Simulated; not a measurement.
# NaCl (Fm-3m):Na_i (8-fold void), thermodynamic levels from a 54-atom cell, part 2 of 2

Charge states of Na_i (8-fold void) in NaCl (Fm-3m), set against the band edges. Model: a cell of 54 host atoms with 1 Na put in.

Place-levels on PBEsol runs: charge-transition levels and formation energies with image-charge correction and potential alignment at the atomic sites; PAW set soft_1.

So far. Step 3 (Placing the levels, PBEsol): Under PBEsol the gap is 5.01 eV, (+1/0) 5.05 (outside the gap) (with band filling), (0/−1) 5.05 (outside the gap) (with band filling) eV.

**4. Effect of the sampling**

The relaxations' own energies give the levels at their sampling, for comparison.

The input, levels.relax_mesh.yaml:

```yaml
host:
  run: host.relax.run
  levels_from: { run: edges.relax.run }
states: [qm1.relax.run, q0_M1.relax.run, qp1.relax.run]
chemical_potentials:
  Na:
    energy: -1475.868459
    dataset: <sha256 of the dataset>
```

On the command line:

```sh
$ dft place-levels levels.relax_mesh.yaml -- --threads 4 --pin off --max-ram 7536MiB
```

Numbers of over 12 decimals in the logs are rounded to 6 here.

Output:

```text
(+1/0) 4.815 eV above the valence edge, 0.197 eV under the conduction edge
[...]
formation energy of charge +1: -2.444 eV with the Fermi level at the valence edge
formation energy of charge 0: +2.372 eV with the Fermi level at the valence edge
formation energy of charge -1: +7.433 eV with the Fermi level at the valence edge
  edges by pbesol of host.levels_from (edges.relax.run), its mesh sampled to repeats of 35.65 Å (the valence edge +0.009 eV and the conduction edge -0.249 eV from those of the host's own run), gap 5.013 eV; the host is sampled to repeats of 11.88 Å
[... the lines on each state left out ...]
```

Elapsed: 0.12 s, on 4 threads of Arm Neoverse V2, shared host.

Levels between neighbouring charges, in eV above the valence top:

```csv
,gap (eV),(+1/0),(0/−1)
"one point at (¼, ¼, ¼)",5.01,4.82,5.06
a 2×2×2 shifted mesh,5.01,5.05,5.05
```

Going from one point at (¼, ¼, ¼) to a 2×2×2 shifted mesh moves formation energies against the elements by up to 0.24 eV; band-filling terms, which differ between samplings, are in these energies.

**5. Placing the levels, r2SCAN**

r2SCAN on the same structure is run to see how far the result rests on the functional, though not on the errors that semilocal functionals share; the sampling changes too, to one point at (¼, ¼, ¼), so differences hold both changes.

The input, qm1.r2scan/input.yaml:

```yaml
crystal:
  checkpoint: "../qm1.relax.run"
  host: checkpoint
total_charge: -1
basis:
  ecutwfc: 500
  xc_grid: 2
hamiltonian:
  xc: r2scan
  pseudopotentials: { kind: paw, paw: { folder: soft_1 } }
kpoints:
  mp_grid: { grid: [1, 1, 1], shift: [0.25, 0.25, 0.25] }
scf:
  occupations: { method: fermi_dirac, width: 0.01 }
  max_iter: 80
output:
  forces: true
  eigenvalues: true
  charged_corrections:
    epsilon: 2.56
    static_epsilon: 6.02
    defect_position: [0.25, 0.25, 0.916667]
checkpoint:
  write: "../qm1.r2scan.run"
  compress: false
  write_wavefunctions: false
  write_every: 100000
```

Elapsed: 32 s, on 4 threads; peak memory 2.7 GiB; 2.1 min of CPU time.

The input, levels.r2scan.yaml:

```yaml
host:
  run: host.r2scan.run
states: [qm1.r2scan.run, q0_M1.r2scan.run, qp1.r2scan.run]
geometry_from:
  qm1.r2scan.run: qm1.relax.run
  q0_M1.r2scan.run: q0_M1.relax.run
  qp1.r2scan.run: qp1.relax.run
chemical_potentials:
  Na:
    energy: -1488.616329
    dataset: <sha256 of the dataset>
```

On the command line:

```sh
$ dft place-levels levels.r2scan.yaml -- --threads 4 --pin off --max-ram 7536MiB
```

Output:

```text
(+1/0) 5.751 eV above the valence edge, 0.228 eV under the conduction edge
[...]
formation energy of charge +1: -2.809 eV with the Fermi level at the valence edge
formation energy of charge 0: +2.942 eV with the Fermi level at the valence edge
formation energy of charge -1: +8.963 eV with the Fermi level at the valence edge
  edges by r2scan, gap 5.978 eV; the host is sampled to repeats of 11.88 Å
[... the lines on each state left out ...]
```

Wall time 0.15 s (4 threads).

Under r2SCAN the gap is 5.98 eV, (+1/0) 5.75, (0/−1) 6.02 (outside the gap) (with band filling) eV.

**6. What a wrong or other choice does**

The levels are placed again with one choice changed, to see how much they rest on it.

levels.try0.yaml is levels.point.yaml with these lines changed:

```diff
-epsilon: 2.56
-static_epsilon: 6.02
+epsilon: 1.0001
+static_epsilon: 1.0001
```

On the command line:

```sh
$ dft place-levels levels.try0.yaml -- --threads 4 --pin off --max-ram 7536MiB
```

Output:

```text
(+1/0) 4.103 eV above the valence edge, 0.909 eV under the conduction edge
[...]
formation energy of charge +1: -1.346 eV with the Fermi level at the valence edge
formation energy of charge 0: +2.757 eV with the Fermi level at the valence edge
formation energy of charge -1: +7.804 eV with the Fermi level at the valence edge
vertical -1 to 0: no energy, since no alignment is typed
vertical +1 to 0: no energy, since no alignment is typed
[...]
[... the lines on each state left out ...]
```

Run time: 0.3 s. Hardware: 4 threads of Arm Neoverse V2, shared host.

The change: no screening of the image charge.

Levels in eV above the valence top; the changed ones are not the defect's:

```csv
,gap (eV),(+1/0),(0/−1)
changed,5.01,4.10,5.05
as set up,5.01,5.05,5.05
```

The largest shift is 0.95 eV, band-filling terms included.

**7. Cost and result**

Levels between neighbouring charges, in eV above each run's own valence top:

```csv
,gap (eV),(+1/0),(0/−1),CPU time a state at this stage (restarts are quicker than cold starts)
"PBEsol, 2×2×2 shifted mesh",5.01,5.05,5.05,6.3 min
"r2SCAN on PBEsol structures, (¼, ¼, ¼)",5.98,5.75,6.02,3.3 min
```

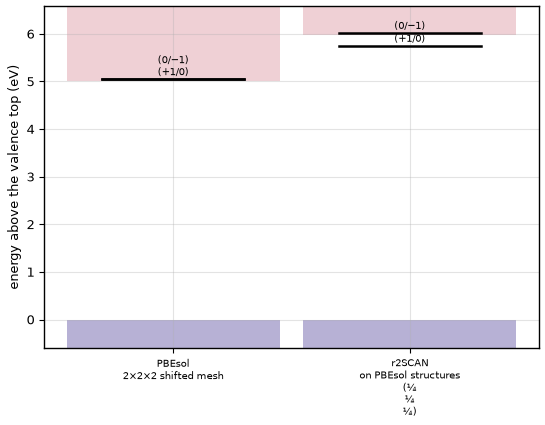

Levels between stable charges at each rung, each against its own band edges (shaded).

**8. Results**

```yaml
gap_of_the_host: 5.01 eV (PBEsol)
level_plus_1_over_0: 5.05 eV above the valence top, past the conduction bottom (5.20 eV above the valence top without the band-filling term)
level_0_minus_1: 5.05 eV above the valence top, past the conduction bottom (5.69 eV above the valence top without the band-filling term)
lowest_of_the_charges_placed_just_above_the_valence_top_0p02_ev: +1
lowest_of_the_charges_placed_just_below_the_conduction_bottom_0p02_ev: +1
lowest_formation_energy_at_mid_gap_of_the_charges_run_cl_rich: 3.77 eV
lowest_formation_energy_at_mid_gap_of_the_charges_run_na_rich: 0.07 eV
```

What this shows: Of the charges placed (−1, 0 and +1), +1 is the lowest from 0.02 eV above the valence top to 0.02 eV below the conduction bottom, a gap of 5.01 eV. Charges above +1 were not placed, so these runs say nothing of levels that involve them. States placed: +1 at 0 μB; 0 at 1 μB; −1 at 0 μB. Other spin states or structures, where not listed, weren't placed. The program finds carriers beyond a band edge of the host and adds a band-filling term at charge −1 (-0.79 eV) and 0 (-0.15 eV); steps to such a charge show no bound level, and a defect level inside a band would be read the same way. Going from one point at (¼, ¼, ¼) to a 2×2×2 shifted mesh moves formation energies against the elements by up to 0.24 eV; band-filling terms, which differ between samplings, are in these energies. Limits: PBEsol makes the gap too small and tends to spread out bound carriers; where a gas molecule sets a chemical potential or the host's formation energy, its binding is uncorrected.

[Logs are printed without paths, hosts, clocks, repeated set-up lines and the standing remarks that a program may print on its own settings, such as how far it seeks lower states.]

[Hosts, paths, dates, database ids (printed as entryN), source tags and the programs' standing remarks are cut or masked in the printed files.]

[Where a table of states has a column of steps, it counts the stored structures, which are thinned; the runs took as many ionic steps or more.]

[A defect's name tells the site on which it was built; relaxed atoms can leave that site.]

[For some hosts the program warned that the k-mesh of the response run may be too coarse for force constants and the static dielectric constant; such warnings are not shown here.]
